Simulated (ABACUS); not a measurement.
## Ge: band-structure run (part 1 of 2)

Ge (2 atoms in the cell), computed with Kohn-Sham DFT of a periodic cell, revTPSS, SG15 ONCV 1.2 PBE, no spin polarisation (ABACUS 3.10.1).

The structure derives from a Materials Project entry.

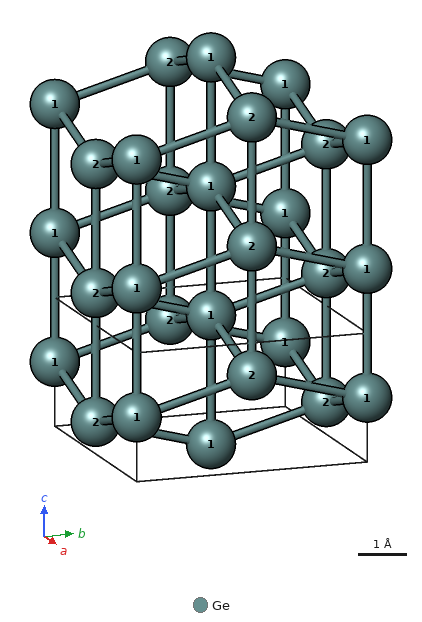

*The structure as given in the input (ball-and-stick view of the cell 2 times as large as that of the calculation, set on its symmetry axes, repeated 1 × 1 × 3, seen slightly off an axis; atoms are numbered from 1 in the order of the input).*

### The input
```
INPUT_PARAMETERS
suffix              Ge
calculation         scf
basis_type          pw
pseudo_dir          ./
symmetry            1
dft_functional      MGGA_X_REVTPSS+MGGA_C_REVTPSS
ecutwfc             91
pseudo_rcut         10
nspin               1
nbands              24
ks_solver           dav
smearing_method     fd
smearing_sigma      0.00367493
scf_thr             1e-08
scf_nmax            100
mixing_type         broyden
mixing_beta         0.7
cal_force           1
cal_stress          1
mixing_tau          1
out_chg             1
kpar                4
```

### File STRU
```
ATOMIC_SPECIES
Ge 72.6300 Ge_ONCV_PBE-1.2.upf

LATTICE_CONSTANT
1.8897261246

LATTICE_VECTORS
-2.5744897190 2.5744897190 1.3974126432
2.5744897190 -2.5744897190 1.3974126432
2.5744897190 2.5744897190 -1.3974126432

ATOMIC_POSITIONS
Direct

Ge
0.0
2
0.5000000000 0.5000000000 0.0000000000 1 1 1
0.2500000000 0.7500000000 0.5000000000 1 1 1
```

### File KPT
```
K_POINTS
0
Gamma
7 7 7 0 0 0
```

Command:
```bash
OMP_NUM_THREADS=1 mpirun -np 4 abacus > log
```

### Log
```
ABACUS v3.10.1

               Atomic-orbital Based Ab-initio Computation at UStc

 ------------------------------------------------------------------------------------

 READING GENERAL INFORMATION
                           global_out_dir = OUT.Ge/
                           global_in_card = INPUT
                               pseudo_dir = ./
                              orbital_dir =
                                    DSIZE = 4
                                    GSIZE = 1

 READING UNITCELL INFORMATION
                                    ntype = 1
                  lattice constant (Bohr) = 1.88973
              lattice constant (Angstrom) = 1

 READING ATOM TYPE 1
                               atom label = Ge
                      L=0, number of zeta = 1
                      L=1, number of zeta = 1
                      L=2, number of zeta = 1
             number of atom for this type = 2

                        TOTAL ATOM NUMBER = 2
DIRECT COORDINATES
    atom                   x                   y                   z     mag                  vx                  vy                  vz
taud_Ge1            0.5000000000        0.5000000000        0.0000000000  0.0000        0.0000000000        0.0000000000        0.0000000000
taud_Ge2            0.2500000000        0.7500000000        0.5000000000  0.0000        0.0000000000        0.0000000000        0.0000000000

                          Volume (Bohr^3) = 250.014
                             Volume (A^3) = 37.0481

 Lattice vectors: (Cartesian coordinate: in unit of a_0)
             -2.57449            +2.57449            +1.39741
             +2.57449            -2.57449            +1.39741
             +2.57449            +2.57449            -1.39741
 Reciprocal vectors: (Cartesian coordinate: in unit of 2 pi/a_0)
                   +0           +0.194213           +0.357804
            +0.194213                  +0           +0.357804
            +0.194213           +0.194213                  +0
 The esolver type has been set to : ksdft_pw

                PAO radial cut off (Bohr) = 10

 Read in pseudopotential file is Ge_ONCV_PBE-1.2.upf
                     pseudopotential type = NC
          exchange-correlation functional = PBE
                 nonlocal core correction = 0
                        valence electrons = 14
                                     lmax = 2
                           number of zeta = 0
                     number of projectors = 6
                           L of projector = 0
                           L of projector = 0
                           L of projector = 1
                           L of projector = 1
                           L of projector = 2
                           L of projector = 2
 XC functional updated to : MGGA_X_REVTPSS+MGGA_C_REVTPSS
          exchange-correlation functional = MGGA_X_REVTPSS+MGGA_C_REVTPSS
     initial pseudo atomic orbital number = 0

 SETUP THE ELECTRONS NUMBER
            electron number of element Ge = 14
      total electron number of element Ge = 28
            AUTOSET number of electrons:  = 28
                           occupied bands = 14
                                   NBANDS = 24
                                   NLOCAL = 18

%%%%%%%%%%%%%%%%%%%%%%%%%%%%%%%%%%%%%%%%%%%%%%%%%%%%%%%%%%%%%%%%%%%%%%%%%%%%%%%%%%%%%%%%%%%%%%%%%%%%%%%%%%
 Warning: the number of valence electrons in pseudopotential > 4 for Ge: [Ar] 3d10 4s2 4p2
 Pseudopotentials with additional electrons can yield (more) accurate outcomes, but may be less efficient.
 If you're confident that your chosen pseudopotential is appropriate, you can safely ignore this warning.
%%%%%%%%%%%%%%%%%%%%%%%%%%%%%%%%%%%%%%%%%%%%%%%%%%%%%%%%%%%%%%%%%%%%%%%%%%%%%%%%%%%%%%%%%%%%%%%%%%%%%%%%%%

 SETUP THE PLANE WAVE BASIS
 energy cutoff for charge/potential (unit:Ry) = 364
            fft grid for charge/potential = [ 45, 45, 45 ]
                        fft grid division = [ 1, 1, 1 ]
        big fft grid for charge/potential = [ 45, 45, 45 ]
                                     nbxx = 91125
                                     nrxx = 91125

 SETUP PLANE WAVES FOR CHARGE/POTENTIAL
                    number of plane waves = 29337
                         number of sticks = 1053

 PARALLEL PW FOR CHARGE/POTENTIAL
     PROC   COLUMNS(POT)             PW
        1           1053          29337
 --------------- sum -------------------
        1           1053          29337
                            number of |g| = 1692
                                  max |g| = 32.925
                                  min |g| = 0

----------- Double Check Mixing Parameters Begin ------------
mixing_type: broyden
mixing_beta: 0.7
mixing_gg0: 1
mixing_gg0_min: 0.1
mixing_ndim: 8
----------- Double Check Mixing Parameters End ------------

 LATTICE VECTORS: (CARTESIAN COORDINATE: IN UNIT OF A0)
             -2.57449            +2.57449            +1.39741
             +2.57449            -2.57449            +1.39741
             +2.57449            +2.57449            -1.39741
                       right hand lattice = 1
                                   NORM_A = 3.89984
                                   NORM_B = 3.89984
                                   NORM_C = 3.89984
                           ALPHA (DEGREE) = 97.377
                           BETA  (DEGREE) = 97.377
                           GAMMA (DEGREE) = 138.005

 The lattice vectors have been changed (STRU_SIMPLE.cif)

(for optimal symmetric configuration:)
                             BRAVAIS TYPE = 6
                     BRAVAIS LATTICE NAME = 06. Tetrogonal I (body-centered)
                                    ibrav = 6
                                    IBRAV = 6
                                  BRAVAIS = BODY CENTERED TETROGONAL CELL
                       LATTICE CONSTANT A = 5.14898
                                C/A RATIO = 0.542792
Original cell was already a primitive cell.
                        ROTATION MATRICES = 16
              PURE POINT GROUP OPERATIONS = 8
                   SPACE GROUP OPERATIONS = 16
                                       C2 = 3
                                       C3 = 0
                                       C4 = 0
                                       C6 = 0
                                       S1 = 2
                                       S3 = 0
                                       S4 = 2
                                       S6 = 0
                              POINT GROUP = D_2d
               POINT GROUP IN SPACE GROUP = D_4h

 SETUP K-POINTS
                                    nspin = 1
                   Input type of k points = Monkhorst-Pack(Gamma)
                                   nkstot = 343
                       right hand lattice = 1
(for reciprocal lattice: )
                             BRAVAIS TYPE = 6
                     BRAVAIS LATTICE NAME = 06. Tetrogonal I (body-centered)
                                    ibrav = 6
                       right hand lattice = 1
(for k-lattice: )
                             BRAVAIS TYPE = 6
                     BRAVAIS LATTICE NAME = 06. Tetrogonal I (body-centered)
                                    ibrav = 6
                       right hand lattice = 1
                        ROTATION MATRICES = 16
                               nkstot_ibz = 40
K-POINTS REDUCTION ACCORDING TO SYMMETRY
     IBZ    DIRECT_X    DIRECT_Y    DIRECT_Z  WEIGHT  ibz2bz
       1  0.00000000  0.00000000  0.00000000  0.0029       0
       2 -0.14285714  0.00000000  0.14285714  0.0233       1
       3 -0.28571429  0.00000000  0.28571429  0.0233       2
       4 -0.42857143  0.00000000  0.42857143  0.0233       3
       5 -0.14285714 -0.14285714  0.28571429  0.0233       8
       6 -0.14285714 -0.28571429  0.42857143  0.0466       9
       7  0.42857143  0.14285714  0.42857143  0.0466      10
       8 -0.14285714  0.42857143 -0.28571429  0.0466      11
       9 -0.14285714  0.28571429 -0.14285714  0.0466      12
      10 -0.14285714  0.14285714  0.00000000  0.0117      13
      11  0.28571429  0.28571429  0.42857143  0.0233      16
      12  0.42857143  0.28571429  0.28571429  0.0466      17
      13 -0.28571429  0.42857143 -0.14285714  0.0466      18
      14 -0.28571429  0.28571429  0.00000000  0.0117      19
      15  0.42857143  0.42857143  0.14285714  0.0233      24
      16 -0.42857143  0.42857143  0.00000000  0.0117      25
      17 -0.14285714 -0.14285714  0.42857143  0.0233      57
      18  0.42857143  0.14285714  0.28571429  0.0466      58
      19 -0.14285714  0.14285714  0.14285714  0.0117      62
      20  0.28571429  0.28571429  0.28571429  0.0233      65
      21  0.42857143  0.28571429  0.14285714  0.0233      66
      22 -0.28571429  0.28571429  0.14285714  0.0233      68
      23 -0.28571429  0.14285714  0.28571429  0.0233      69
      24 -0.42857143  0.42857143  0.14285714  0.0233      74
      25 -0.42857143  0.28571429  0.28571429  0.0466      75
      26 -0.42857143  0.14285714  0.42857143  0.0233      76
      27  0.42857143  0.42857143  0.28571429  0.0233      81
      28  0.42857143  0.28571429  0.42857143  0.0466      82
      29  0.42857143  0.14285714 -0.42857143  0.0233      83
      30  0.28571429  0.28571429 -0.42857143  0.0233      89
[... 10 further k points ...]

                               nkstot now = 40
[... K-POINTS DIRECT COORDINATES: 40 rows ...]

           k-point number in this process = 10
       minimum distributed K point number = 10
[... stars of the k points ...]

[... K-POINTS CARTESIAN COORDINATES: 10 rows ...]

[... K-POINTS DIRECT COORDINATES: 10 rows ...]

 SETUP PLANE WAVES FOR WAVE FUNCTIONS
     energy cutoff for wavefunc (unit:Ry) = 91
              fft grid for wave functions = [ 45, 45, 45 ]
                    number of plane waves = 4885
                         number of sticks = 315

 PARALLEL PW FOR WAVE FUNCTIONS
     PROC   COLUMNS(POT)             PW
        1            315           4885
 --------------- sum -------------------
        1            315           4885

 SETUP NONLOCAL PSEUDOPOTENTIALS IN PLANE WAVE BASIS
 Ge non-local projectors:
 projector 1 L=0
 projector 2 L=0
 projector 3 L=1
 projector 4 L=1
 projector 5 L=2
 projector 6 L=2
      TOTAL NUMBER OF NONLOCAL PROJECTORS = 36

 Init Non-Local PseudoPotential table :
 Init Non-Local-Pseudopotential done.

                                     npwx = 3681

 -------------------------------------------
 SELF-CONSISTENT
 -------------------------------------------
                                 init_chg = atomic

 PW ALGORITHM --------------- ION=   1  ELEC=   1--------------------------------

 Notice: Threshold on eigenvalues was too large.
 hsover_error=0.28 > DRHO=0.045822
 Origin diag ethr = 0.01
 New diag ethr = 0.00016365

 Density error is 0.0457683495325
                          Error Threshold = 0.000163649850851
----------------------------------------------------------
     Energy           Rydberg                 eV
```
